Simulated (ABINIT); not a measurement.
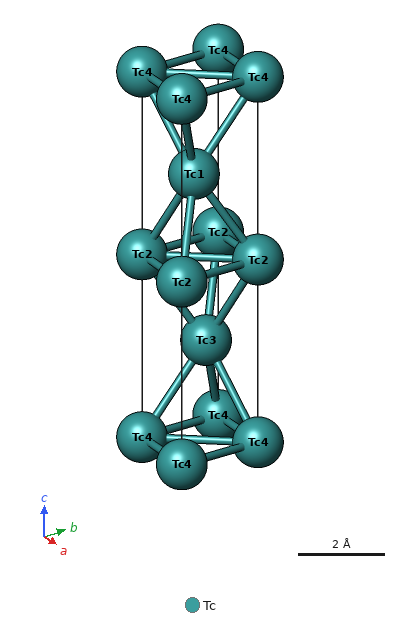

**Figure 1.** The structure as given in the input (ball-and-stick view of the cell of the calculation, seen slightly off an axis; atoms are numbered from 1 in the order of the input). An atom can appear more than once, as a periodic image. Near neighbours in the periodic cell (some may lie outside the picture): Tc has 12 Tc at 2.70 to 2.74 Å.

# Positron calculation, with input and output: Tc (part 1 of 2)

- system: Tc (P6₃/mmc, 4 atoms in the cell)
- method: Kohn-Sham DFT of a periodic cell, PBEsol, JTH PAW PBE v2.0, no spin polarisation (ABINIT 10.8.3)

The structure derives from a Materials Project entry.

Log:
```
.Version 10.8.3 of ABINIT
 DATASET    1 : space group P6_3/m m c (#194); Bravais hP (primitive hexag.)
================================================================================
 Values of the parameters that define the memory need for DATASET  1.
     intxc =       0    ionmov =       0      iscf =      17    lmnmax =      18
     lnmax =       6     mgfft =      54  mpssoang =       3    mqgrid =    3804
     natom =       4  nloc_mem =       2    nspden =       1   nspinor =       1
    nsppol =       1      nsym =      24    n1xccc =       1    ntypat =       1
    occopt =       4   xclevel =       2
       mpw =         870          nfft =       17496          nkpt =          20
 PAW method is used; the additional fine FFT grid is defined by:
   mgfftf=        80    nfftf =     46080
================================================================================
================================================================================

 DATASET    2 : space group P6_3/m m c (#194); Bravais hP (primitive hexag.)
================================================================================
 Values of the parameters that define the memory need for DATASET  2.
     intxc =       0    ionmov =       0      iscf =      17    lmnmax =      18
     lnmax =       6     mgfft =      54  mpssoang =       3    mqgrid =    3804
     natom =       4  nloc_mem =       2    nspden =       1   nspinor =       1
    nsppol =       1      nsym =      24    n1xccc =       1    ntypat =       1
    occopt =       2   xclevel =       2
       mpw =         431          nfft =       17496          nkpt =           1
 PAW method is used; the additional fine FFT grid is defined by:
   mgfftf=        80    nfftf =     46080
================================================================================
================================================================================

--------------------------------------------------------------------------------
------------- Echo of variables that govern the present computation ------------
--------------------------------------------------------------------------------
 -outvars: echo values of preprocessed input variables --------
            acell      5.1766312614E+00  5.1766312614E+00  1.6572301802E+01 Bohr
              amu      9.89062000E+01
             ecut      1.30000000E+01 Hartree
           getden1          0
           getden2          1
              ixc     -116133
      ixcpositron1          1
      ixcpositron2          3
           jdtset        1    2
           kptopt1          1
           kptopt2          0
         kptrlatt        8    0    0      0    8    0      0    0    2
          kptrlen1     3.31446036E+01
          kptrlen2     3.00000000E+01
            natom           4
            nband1         36
            nband2          1
           ndtset           2
            ngfft          18      18      54
          ngfftdg          24      24      80
             nkpt1         20
             nkpt2          1
            nline1          4
            nline2         10
           nnsclo1          0
           nnsclo2          2
            nstep          80
             nsym          24
           ntypat           1
           occopt1          4
           occopt2          2
        optforces1          2
        optforces2          0
        optstress1          1
        optstress2          0
        pawecutdg      2.60000000E+01 Hartree
         positron1          0
         positron2          1
           prtden1          1
           prtden2          0
        prtebands           0
           prteig           0
            prtwf           0
            rprim      1.0000000000E+00  0.0000000000E+00  0.0000000000E+00
                      -5.0000000000E-01  8.6602540380E-01  0.0000000000E+00
                       0.0000000000E+00  0.0000000000E+00  1.0000000000E+00
           shiftk1     0.00000000E+00  0.00000000E+00  0.00000000E+00
           shiftk2     5.00000000E-01  5.00000000E-01  5.00000000E-01
          spgroup         194
           toldfe1     0.00000000E+00 Hartree
           toldfe2     1.00000000E-07 Hartree
           tolvrs1     1.00000000E-10
           tolvrs2     0.00000000E+00
           tsmear1     4.99790782E-03 Hartree
           tsmear2     1.00000000E-02 Hartree
            typat      1  1  1  1
           useylm           1
           xangst      1.3696776455E+00  7.9078375732E-01  6.5772633300E+00
                       0.0000000000E+00  0.0000000000E+00  4.3848422200E+00
                      -1.6124434098E-17  1.5815675146E+00  2.1924211100E+00
                       0.0000000000E+00  0.0000000000E+00  0.0000000000E+00
            xcart      2.5883156307E+00  1.4943647261E+00  1.2429226352E+01
                       0.0000000000E+00  0.0000000000E+00  8.2861509011E+00
                      -3.0470764380E-17  2.9887294523E+00  4.1430754506E+00
                       0.0000000000E+00  0.0000000000E+00  0.0000000000E+00
             xred      6.6666666667E-01  3.3333333333E-01  7.5000000000E-01
                       0.0000000000E+00  0.0000000000E+00  5.0000000000E-01
                       3.3333333333E-01  6.6666666667E-01  2.5000000000E-01
                       0.0000000000E+00  0.0000000000E+00  0.0000000000E+00
            znucl       43.00000

================================================================================

 chkinp: Checking input parameters for consistency, jdtset=   1.

 chkinp: Checking input parameters for consistency, jdtset=   2.

================================================================================
== DATASET  1 ==================================================================

--- !DatasetInfo
iteration_state: {dtset: 1, }
dimensions: {natom: 4, nkpt: 20, mband: 36, nsppol: 1, nspinor: 1, nspden: 1, mpw: 870, }
cutoff_energies: {ecut:  13.0, pawecutdg:  26.0, }
electrons: {nelect:   6.00000000E+01, charge:   0.00000000E+00, occopt:   4.00000000E+00, tsmear:   4.99790782E-03, }
meta: {optdriver: 0, ionmov: 0, optcell: 0, iscf: 17, paral_kgb: 0, }
...

 Real(R)+Recip(G) space primitive vectors, cartesian coordinates (Bohr,Bohr^-1):
 R(1)=  5.1766313  0.0000000  0.0000000  G(1)=  0.1931758  0.1115301  0.0000000
 R(2)= -2.5883156  4.4830942  0.0000000  G(2)=  0.0000000  0.2230602  0.0000000
 R(3)=  0.0000000  0.0000000 16.5723018  G(3)=  0.0000000  0.0000000  0.0603416
 Unit cell volume ucvol=  3.8459880E+02 bohr^3
 Angles (23,13,12)=  9.00000000E+01  9.00000000E+01  1.20000000E+02 degrees

 Coarse grid specifications (used for wave-functions):

 getcut: wavevector=  0.0000  0.0000  0.0000  ngfft=  18  18  54
         ecut(hartree)=     13.000   => boxcut(ratio)=   2.00759

 Fine grid specifications (used for densities):

 getcut: wavevector=  0.0000  0.0000  0.0000  ngfft=  24  24  80
         ecut(hartree)=     26.000   => boxcut(ratio)=   2.01982

--- Pseudopotential description ------------------------------------------------
- pspini: atom type   1  psp file is ./Tc.GGA_PBE-JTH.xml
 Pseudopotential format is: paw10
 basis_size (lnmax)=  6 (lmn_size= 18), orbitals=   0   0   1   1   2   2
 Spheres core radius: rc_sph= 2.20875973
 Shapefunction is SIN type: shapef(r)=[sin(pi*r/rshp)/(pi*r/rshp)]**2
 Radius for shape functions =  2.00096507
 Compensation charge density is not taken into account in XC energy/potential

   4.34841712E+03                                ecore*ucvol(ha*bohr**3)
--------------------------------------------------------------------------------

================================================================================

--- !BeginCycle
iteration_state: {dtset: 1, }
solver: {iscf: 17, nstep: 80, nline: 4, wfoptalg: 10, }
tolerances: {tolvrs: 1.00E-10, }
...

     iter   Etot(hartree)      deltaE(h)  residm     nres2
 ETOT  1  -325.24141957866    -3.252E+02 8.703E-01 1.680E+01
 ETOT  2  -326.08758213350    -8.462E-01 6.417E-02 4.183E+00
 ETOT  3  -326.08827332023    -6.912E-04 8.325E-03 1.344E+00
 ETOT  4  -326.11477314739    -2.650E-02 6.245E-03 8.053E+00
 ETOT  5  -326.08668912032     2.808E-02 5.324E-03 4.406E-02
 ETOT  6  -326.08713120236    -4.421E-04 1.750E-03 5.173E-03
 ETOT  7  -326.08712124542     9.957E-06 1.061E-04 2.203E-03
 ETOT  8  -326.08711562374     5.622E-06 4.802E-04 1.540E-04
 ETOT  9  -326.08711564407    -2.033E-08 4.486E-05 1.273E-05
 ETOT 10  -326.08711562175     2.232E-08 1.613E-04 2.448E-06
 ETOT 11  -326.08711561540     6.359E-09 1.465E-05 3.264E-07
 ETOT 12  -326.08711561415     1.245E-09 5.247E-05 3.675E-08
 ETOT 13  -326.08711561398     1.702E-10 9.894E-06 2.283E-10
 ETOT 14  -326.08711561398    -7.390E-13 1.679E-05 5.090E-11

 At SCF step   14       nres2   =  5.09E-11 < tolvrs=  1.00E-10 =>converged.

 Cartesian components of stress tensor (hartree/bohr^3)
  sigma(1 1)=  1.53686922E-04  sigma(3 2)=  0.00000000E+00
  sigma(2 2)=  1.53686921E-04  sigma(3 1)=  0.00000000E+00
  sigma(3 3)=  2.47923865E-04  sigma(2 1)=  0.00000000E+00

--- !ResultsGS
iteration_state: {dtset: 1, }
comment   : Summary of ground state results
lattice_vectors:
- [  5.1766313,   0.0000000,   0.0000000, ]
- [ -2.5883156,   4.4830942,   0.0000000, ]
- [  0.0000000,   0.0000000,  16.5723018, ]
lattice_lengths: [   5.17663,    5.17663,   16.57230, ]
lattice_angles: [ 90.000,  90.000, 120.000, ] # degrees, (23, 13, 12)
lattice_volume:   3.8459880E+02
convergence: {deltae: -7.390E-13, res2:  5.090E-11, residm:  1.679E-05, diffor: null, }
etotal    :  -3.26087116E+02
entropy   :   0.00000000E+00
fermie    :   6.33283148E-01
cartesian_stress_tensor: # hartree/bohr^3
- [  1.53686922E-04,   0.00000000E+00,   0.00000000E+00, ]
- [  0.00000000E+00,   1.53686921E-04,   0.00000000E+00, ]
- [  0.00000000E+00,   0.00000000E+00,   2.47923865E-04, ]
pressure_GPa:  -5.4458E+00
xred      :
- [  6.6667E-01,   3.3333E-01,   7.5000E-01, Tc]
- [  0.0000E+00,   0.0000E+00,   5.0000E-01, Tc]
- [  3.3333E-01,   6.6667E-01,   2.5000E-01, Tc]
- [  0.0000E+00,   0.0000E+00,   0.0000E+00, Tc]
cartesian_forces: # hartree/bohr
- [  1.82053884E-28,  -1.50155513E-29,  -0.00000000E+00, ]
- [ -2.60076977E-29,  -1.50155513E-29,  -0.00000000E+00, ]
- [ -1.30038489E-28,   4.50466539E-29,  -0.00000000E+00, ]
- [ -2.60076977E-29,  -1.50155513E-29,  -0.00000000E+00, ]
force_length_stats: {min:   3.00311026E-29, max:   1.82672066E-28, mean:   9.50885179E-29, }
...

 Integrated electronic density in atomic spheres:
 ------------------------------------------------
 Atom  Sphere_radius  Integrated_density
    1        2.20876         12.47258378
    2        2.20876         12.49069185
    3        2.20876         12.47258378
    4        2.20876         12.49069185

================================================================================

 ----iterations are completed or convergence reached----

 Mean square residual over all n,k,spin=   64.096E-09; max=  16.794E-06
 reduced coordinates (array xred) for    4 atoms
       0.666666666667      0.333333333333      0.750000000000
       0.000000000000      0.000000000000      0.500000000000
       0.333333333333      0.666666666667      0.250000000000
       0.000000000000      0.000000000000      0.000000000000
 rms dE/dt=  4.1131E-28; max dE/dt=  5.3853E-28; dE/dt below (all hartree)
    1      -0.000000000000      0.000000000000      0.000000000000
    2       0.000000000000      0.000000000000      0.000000000000
    3       0.000000000000     -0.000000000000      0.000000000000
    4       0.000000000000      0.000000000000      0.000000000000

 cartesian coordinates (angstrom) at end:
    1      1.36967764545000     0.79078375731778     6.57726333000000
    2      0.00000000000000     0.00000000000000     4.38484222000000
    3     -0.00000000000000     1.58156751463556     2.19242111000000
    4      0.00000000000000     0.00000000000000     0.00000000000000

 cartesian forces (hartree/bohr) at end:
    1      0.00000000000000    -0.00000000000000    -0.00000000000000
    2     -0.00000000000000    -0.00000000000000    -0.00000000000000
    3     -0.00000000000000     0.00000000000000    -0.00000000000000
    4     -0.00000000000000    -0.00000000000000    -0.00000000000000
 frms,max,avg= 6.7151587E-29 1.8205388E-28   0.000E+00  0.000E+00  0.000E+00 h/b
```

A run of the ABINIT calculation behind this (4 atoms in its input) took 30 s of wall time on one thread of Arm Neoverse V1. The command was `abinit run.abi > log 2>&1`. The host was shared with other jobs, which can slow a run.
